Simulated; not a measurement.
# Relaxation around Bi on the Al site in AlN

Bi on the Al site in AlN, a crystal with space group P6₃mc: charge state −1, in a supercell of 72 atoms whose total spin moment was set to 1 μB. The atoms were relaxed with r²SCAN.

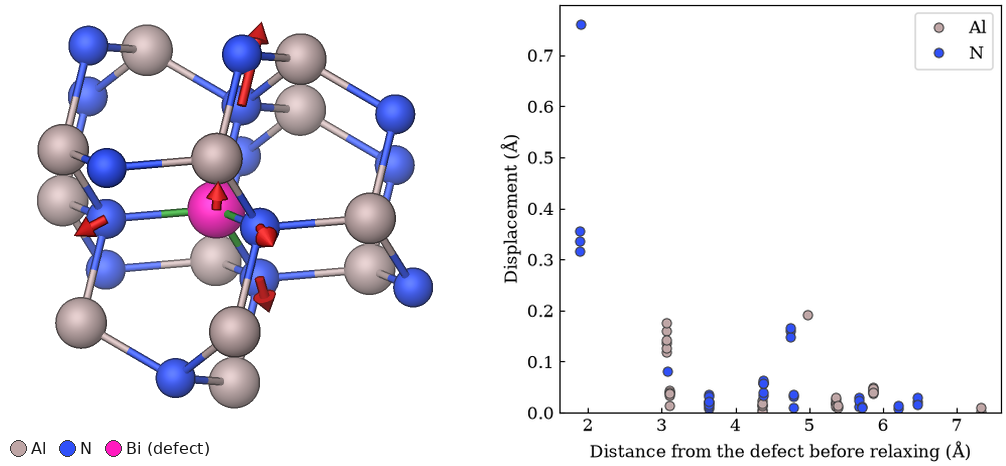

Left: the surroundings of the defect before relaxing, with arrows 2 times as long as the displacements. Right: how far each other atom moves.

The nearest neighbours of the Bi atom are four N. Their distance from it grows from 1.89 to 2.33 Å on average. They don't all do so alike: afterwards they lie between 2.21 and 2.45 Å away. Bi itself leaves the site's centre by 0.25 Å. The largest displacement of another atom is 0.76 Å; beyond 4.7 Å, half the shortest distance between a defect and its periodic image, no atom moves by more than 0.20 Å.

Run time: 5 min on 4 threads of Arm Neoverse V2, shared host (relaxation of atoms, r2SCAN, spin-polarised, Al35BiN36, 72 atoms, charge -1, k-mesh 1×1×1, cutoff 500 eV).
